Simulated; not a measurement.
# Charge state −1 of H_i (antibonding, by C) in C (Fd-3m), part 2 of 2

Aim: the structure, spin and electronic states of H_i (antibonding, by C) in C (Fd-3m) with charge −1. The model is a cell of 128 host atoms with 1 H put in.

Plane-wave PAW DFT, PBEsol; relaxation and single points of a defect supercell at fixed charge in a uniform background.

So far: Set-up; Geometry, PBEsol.

## Step 3: Single point on the relaxed structure

Level of this step: plane-wave PAW DFT, PBEsol; single point of a charged defect supercell on the structure relaxed with PBEsol.

Defect states can disperse in a cell of this size, so the energy is taken again at a 2×2×2 shifted mesh, on the relaxed structure. This run also reports how far each state near the gap is spread.

The sampling is now a 2×2×2 shifted mesh.

File qm1.point/input.yaml:

```yaml
crystal:
  checkpoint: "../qm1.relax.run"
  host: checkpoint
total_charge: -1
basis:
  ecutwfc: 420
  xc_grid: 2
hamiltonian:
  xc: pbesol
kpoints:
  mp_grid: { grid: [2, 2, 2], shift: [0.5, 0.5, 0.5] }
scf:
  occupations: { method: fermi_dirac, width: 0.01 }
  max_iter: 60
output:
  forces: true
  eigenvalues: true
  charged_corrections:
    epsilon: 5.87
    static_epsilon: 5.87
    defect_position: [0.634029, 0.455324, 0.455324]
  eigenstates: { localisation: true }
  populations: true
  band_densities: [{ bands: [v1, v1] }, { bands: [c1, c1] }]
  write_density: true
  write_potential: true
  volumetric_format: npy
checkpoint:
  read: "../qm1.relax.run"
  write: "../qm1.point.run"
  compress: false
  write_wavefunctions: false
  write_every: 100000
```

Run with:

```bash
$ dft run input.yaml --threads 8 --pin off --max-ram 22609MiB --backend cpu --events-out ev --progress --plain --runs-dir out
```

Numbers of over 12 decimals in the logs are rounded to 6 here.

What it wrote:

```text
[...]
Warning: the atoms were moved onto the symmetric positions of the space group found under crystal.symmetry.tolerance 1.0e-5 (fractional; [...]
Warning: checkpoint.read: the run can stay near the saved state's solution: 4 site(s) moved relative to the saved geometry (max |Δs| = 2.897e-6 fractional); [...]
crystal.checkpoint: the structure is that of <dir>, a `relax` run, at its step 8: its result, under pbesol at a charge of -1 e; 129 atoms read, 0 with a starting moment; crystal.structure_sha256 for this input is
[...]
Crystal: 129 atoms, lattice volume = 718.125 Å³
Basis set: ecut = 420 eV, 14163 PW (Γ), exchange–correlation on 144×144×144 points (8 copies of the dense FFT grid, shifted against one another)
Bands: 386, of which v1, the nominal top of the filled ones, is band 257 counted from 1 (256 counted from 0)
Symmetry: 2 space group operations
[...]
k-points: 3 of 8 (time reversal used)
[...]
iter 1 solved again at ethr=4.95e-6 eV; its pass at ethr=3.10e-3 eV (dr2=2.55e-2 eV) is discarded
[...]
SCF iter   6: F=-31566.693348 eV  HF=-31566.693348 eV  |F-HF|=3.43e-9  |Δ(HF+E_count)|=   3.11e-8  Δρ=1.75e-6  dr2=1.63e-8  ethr=1.95e-11  ⟨swp⟩=15.0  Hψ=7543  notcnv=0
SCF 1 converged in 6 iterations: F = -31566.693348 eV  dr2 = 1.63e-8
[...]
SCF converged after 6 iterations
Free energy (F): -31566.693348 eV
[...]
Internal energy: -31566.693348 eV  (E = F + TS)
E sigma→0 (E₀):  -31566.693348 eV
Fermi energy:    16.985313 eV
[...]
--- Forces (eV/Å), atoms counted from 1 ---
  atom   1  C      0.03964664     0.02931071     0.02931071
  atom   2  C     -0.02360260    -0.03584272    -0.03584272
  [... 75 atoms left out ...]
  atom  78  C     -0.04440358    -0.09635963    -0.19628530
  [... 5 atoms left out ...]
  atom  84  C     -0.04440358    -0.19628530    -0.09635963
  atom  85  C     -0.12849578     0.26651353     0.26651353
  atom  86  C      0.04086709    -0.01377076    -0.01377076
  [... 21 atoms left out ...]
  atom 108  C     -0.10915026    -0.05179023    -0.05179023
  atom 109  C     -0.12012047     0.20147058    -0.17197058
  [... 5 atoms left out ...]
  atom 115  C     -0.12012047    -0.17197058     0.20147058
  atom 116  C      0.00122256    -0.00561592    -0.01235445
  atom 117  C      0.05522453     0.04381261     0.04381261
  [... 11 atoms left out ...]
  atom 129  H      0.19027336    -0.02901747    -0.02901747
  max |Σ_I F_I| component: 2.63e-5 eV/Å
--- Charged-cell corrections in eV (Makov–Payne, q = -1.000 e, ε = 5.870) ---
[...]
E_corr1          = +0.395600  (monopole, q²α_M/2εL)
[...]
--- Band table (eV) ---
[...]
[... further k-points left out ...]
--- Löwdin populations: 129 sites ---
  site symbol       q [e]
     0      C      3.9923
     1      C      3.9928
  [... 75 atoms left out ...]
    77      C      4.0002
  [... 5 atoms left out ...]
    83      C      4.0002
    84      C      4.0847
    85      C      3.9997
  [... 21 atoms left out ...]
   107      C      3.9999
   108      C      4.0002
  [... 5 atoms left out ...]
   114      C      4.0002
   115      C      3.9999
   116      C      3.9992
  [... 11 atoms left out ...]
   128      H      0.8780
  spilling = 0.003353 (of n_electrons = 514.000000)
--- Band densities, each state counted as filled ---
  window                                       electrons  max residual (eV)  cut levels
  bands: [v1, v1]                               2.000000             1.5e-9           0
  bands: [c1, c1]                               2.000000             1.4e-4           0
```

It took 67 s on 8 threads of Arm Neoverse V2, shared host; peak memory 4.1 GiB.

The column dr2 measures how far the density is from self-consistency, as an energy; F and HF (Harris–Foulkes) agree once it is small.

Under PBEsol at a 2×2×2 shifted mesh the largest force component on this structure is 0.27 eV/Å, so it isn't at rest in these settings.

From eigenstates.tsv, first k-point; energies on the run's zero. The participation number counts the atoms that a state is spread over, of 129; bands count from 0.

| spin | band | energy (eV) | occupation | participation | largest share on | share |
| --- | --- | --- | --- | --- | --- | --- |
| both | 251 | 12.229 | 2.00 | 127.2 | C53 | 0.01 |
| both | 252 | 12.486 | 2.00 | 71.6 | C85 | 0.06 |
| both | 253 | 12.777 | 2.00 | 122.1 | C85 | 0.02 |
| both | 254 | 13.258 | 2.00 | 127.5 | C55 | 0.01 |
| both | 255 | 13.418 | 2.00 | 78.9 | C85 | 0.05 |
| both | 256 | 15.996 | 2.00 | 8.1 | C54 | 0.30 |
| both | 257 | 17.987 | 0.00 | 121.0 | C12 | 0.01 |
| both | 258 | 18.003 | 0.00 | 123.3 | C96 | 0.01 |
| both | 259 | 18.016 | 0.00 | 119.8 | C127 | 0.01 |
| both | 260 | 18.052 | 0.00 | 121.0 | C6 | 0.01 |
| both | 261 | 18.070 | 0.00 | 118.4 | C68 | 0.01 |

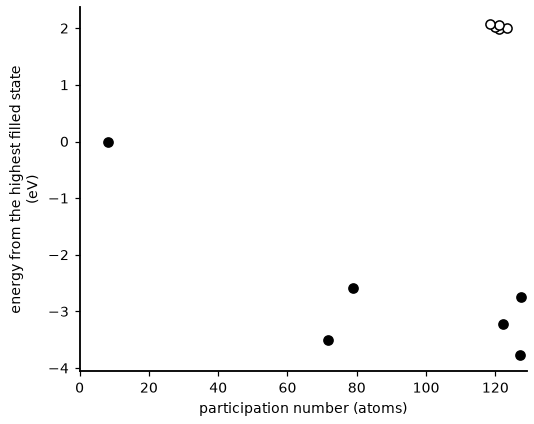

States next to the filling edge at the first k-point: energy against spread. Filled marks are occupied, open marks empty.

Under PBEsol at the first k-point of a 2×2×2 shifted mesh, the highest filled state is spread over 8 of 129 atoms, and the lowest empty one, 1.99 eV above it, is spread over 121 of 129 atoms.

Löwdin populations of the atoms near the centre, and their excess over far atoms of the same element, which can also hold differences between inequivalent host sites (the log counts sites from 0):

| atom | distance from the centre (Å) | electrons | excess |
| --- | --- | --- | --- |
| H129 | 0.33 | 0.878 | - |
| C85 | 0.78 | 4.085 | 0.092 |
| C86 | 1.61 | 4.000 | 0.007 |
| C84 | 1.61 | 4.000 | 0.008 |
| C78 | 1.61 | 4.000 | 0.008 |
| C115 | 1.78 | 4.000 | 0.007 |
| C117 | 1.78 | 3.999 | 0.007 |
| C109 | 1.78 | 4.000 | 0.007 |

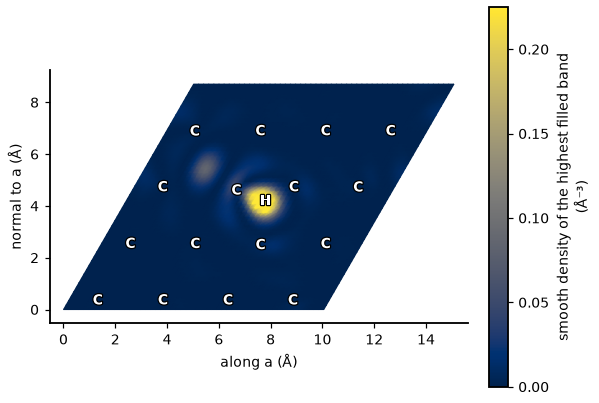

Smooth density of the highest filled band in the ac plane at fractional y = 0.455, through the centre, with atoms of C and H within 0.45 Å of it.

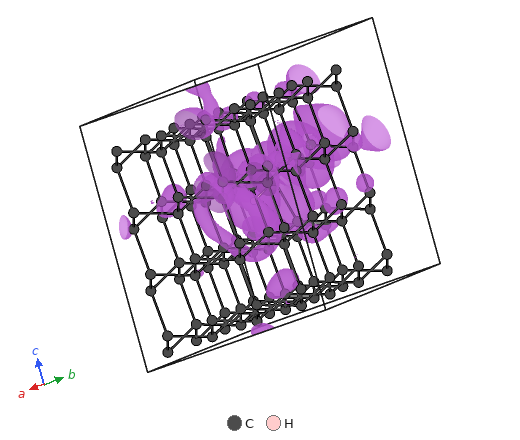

Surface of smooth density of the highest filled band = 0.01 Å⁻³, which holds about 70 % of the integral of its size.

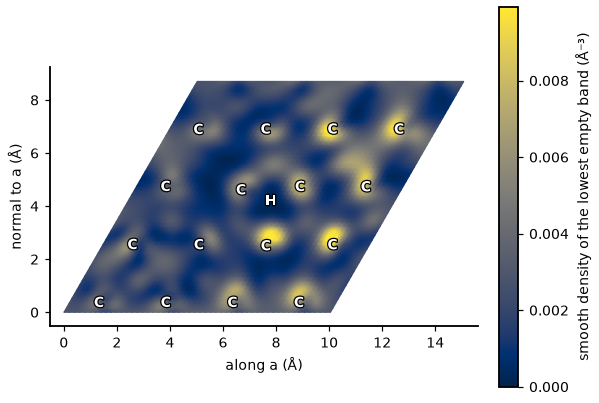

Smooth density of the lowest empty band in the ac plane at fractional y = 0.455, through the centre, with atoms of C and H within 0.45 Å of it.

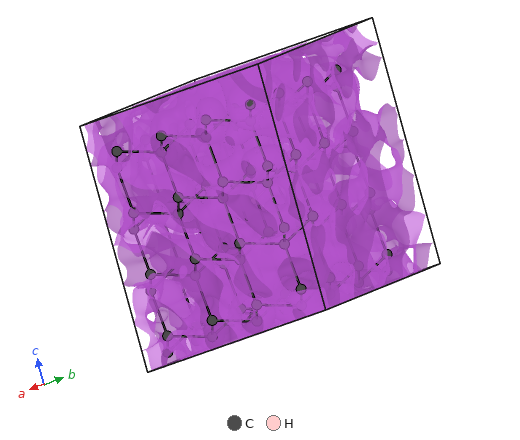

Surface of smooth density of the lowest empty band = 0.0026 Å⁻³, which holds about 70 % of the integral of its size.

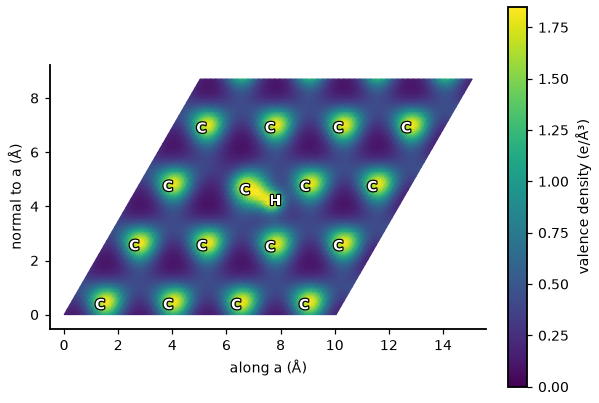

Valence density in the ac plane at fractional y = 0.455, through the centre, with atoms of C and H within 0.45 Å of it. It is the smooth field of the valence electrons, not physical close to the nuclei.

From the caveats of place-levels on the PBEsol run of this state at a 2×2×2 shifted mesh, each cut to its opening words:

- charge −1: it parts from the run at its places by a charge that spreads by about 2 Å along one vector (1.4 Å or more is wide), by its potential at epsilon 5.87, taken for [...]

## Step 4: Summary of results

| Item | Value |
| --- | --- |
| charge | −1 |
| total moment | none, the run has no spin polarisation |
| energy gained in the first finished relaxation of this state as set up | 8.65 eV, from the start as set up |
| largest displacement from the places given at the start | 0.32 Å |
| neighbours of H129 | C 1.11, C 1.62, C 1.62, C 1.63, C 1.75, C 1.75, C 1.76 Å |
| highest filled state at the first k-point | spread over 8 of 129 atoms |
| lowest empty state at the first k-point | 1.99 eV above it, spread over 121 of 129 atoms |

In words: At charge −1 the cell relaxes by 8.65 eV from its start (a figure that depends in part on that start) in its first finished relaxation; after the last one (PBEsol) atoms stand up to 0.32 Å from the places given at the start; at the first k-point the highest filled state is spread over 8 of 129 atoms and the lowest empty one lies 1.99 eV above it. place-levels (PBEsol) holds charge −1 at 0 μB, and puts (0/−1) at 3.29 eV above the valence top, with a gap of 4.02 eV. The energy fell by 8.651 eV from the randomly displaced start; against the sites as typed, H129 ends farthest off, by 0.32 Å, once the mean shift is taken out. Against a neutral run at the same places, place-levels reads the difference in charge as wide (2.00 Å where it is widest against the cell, wide from 1.42 Å); the carrier so read can be that of either run. Limits: PBEsol makes the gap too small and tends to spread out bound carriers; force components of up to 0.27 eV/Å remain in a run at the final settings.

[Logs are printed without paths, hosts, clocks, repeated set-up lines and the standing remarks that a program may print on its own settings, such as how far it seeks lower states.]

[Hosts, paths, dates, database ids (printed as entryN), source tags and the programs' standing remarks are cut or masked in the printed files.]

[A defect's name tells the site on which it was built; relaxed atoms can leave that site.]

[For some hosts the program warned that the k-mesh of the response run may be too coarse for force constants and the static dielectric constant; such warnings are not shown here.]
